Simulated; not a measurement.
Related calculations, starting from AlIn2N3 (Cmc2_1).

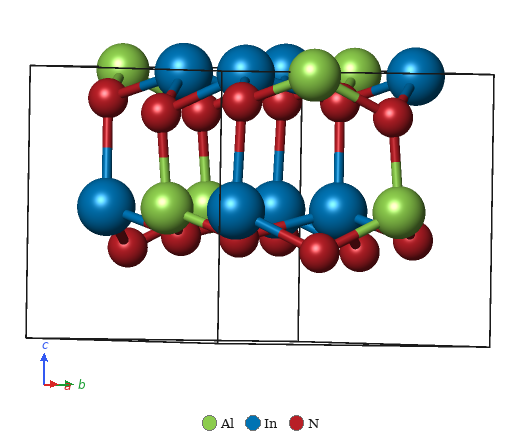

The structure (aluminium green, indium blue, nitrogen red). Some periodic images of atoms are drawn too.

```
Al In N
1.0
     5.14810   -2.96287    0.00000
     5.14810    2.96287    0.00000
     0.00000    0.00000    5.50004
Al In N
2 4 6
Direct
  0.34124 0.65876 0.98922
  0.65876 0.34124 0.48922
  0.98830 0.33541 0.98712
  0.66459 0.01171 0.98712
  0.01171 0.66459 0.48712
  0.33541 0.98830 0.48712
  0.96886 0.33296 0.38564
  0.66704 0.03114 0.38564
  0.03114 0.66704 0.88564
  0.33296 0.96886 0.88564
  0.36864 0.63136 0.33727
  0.63136 0.36864 0.83727
```

The cell and positions are those that the Materials Project relaxed with its own functionals (PBE, PBE+U or r2SCAN), kept fixed.

Gaps on one mesh (3×3×2 mesh, 699 empty bands, screening to 150 eV, PAW set soft_1 files) as the start is changed. Program: an electronic-structure code.

```csv
run,exact-exchange fraction,start gap (eV),G0W0 gap (eV)
PBE,0,0.879,1.477
PBE with 5 % screened exact exchange,0.05,1.073,1.628
PBE with 20 % screened exact exchange,0.2,1.697,2.039
PBE with 35 % screened exact exchange,0.35,2.375,2.392
PBE with 60 % screened exact exchange,0.6,3.603,2.914
```

Question: Fit the last column against the exact-exchange fraction by a straight line and predict the withheld run, PBE with 40 % screened exact exchange (exact-exchange fraction = 0.4). How good is the prediction?

Least squares: the means are x = 0.24 and y = 2.090 eV; Σ(x − x̄)(y − ȳ) = 0.5667 and Σ(x − x̄)² = 0.237, so the slope is 2.391.

G0W0: 1.516 +2.3910 x eV, with an r.m.s. residual of 0.036 eV. It predicts 2.473 eV; the run gave 2.502 eV, a miss of +0.029 eV, 2 % of the range of the series. The prediction is good.

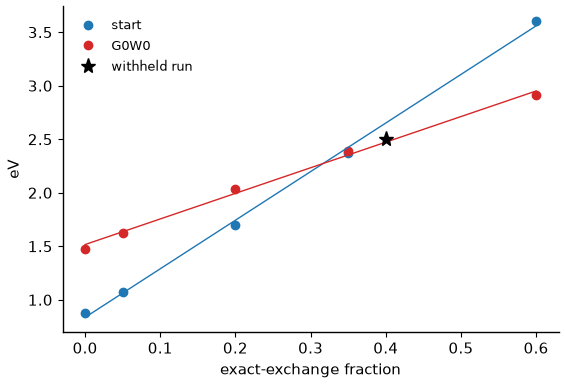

The fit and the withheld run.

The start's gap rises by 4.54 eV per unit and the G0W0 gap by 2.39 eV, 53 % of it: G0W0 removes part of the dependence on its start, not all.

Limits: not at the basis limit; no spin-orbit coupling; coarse k mesh.

Wall times in the study that this comes from, which may hold more runs than are used here (G0W0, AlIn2N3, 12 atoms, k-mesh 3×3×2, cutoff 420 eV, 699 empty bands, screening cutoff 150 eV, contour deformation), all on 1 × NVIDIA H100 80GB HBM3 (shared by up to 6 runs) with 2 threads of AMD EPYC 7R13 (Zen 3), shared host:

| level | runs | wall time |
| --- | --- | --- |
| PBE | 1 | 29 s |
| PBE-type hybrid | 5 | 80 s to 2.1 min each |

[Paths, hosts, dates, memory and timing lines, banners, echoed tables and standing remarks are left out of the program output.]

[Logs are printed without paths, hosts, clocks, repeated set-up lines and the standing remarks that a program may print on its own settings, such as how far it seeks lower states.]

[Runs of the session that timed out or met a known fault of the program may be left out.]

[Cells called generated may have been cut or substituted from an entry of the Crystallography Open Database or the Materials Project.]

[Hosts, paths, dates, database ids (printed as entryN), source tags and the programs' standing remarks are cut or masked in the printed files.]
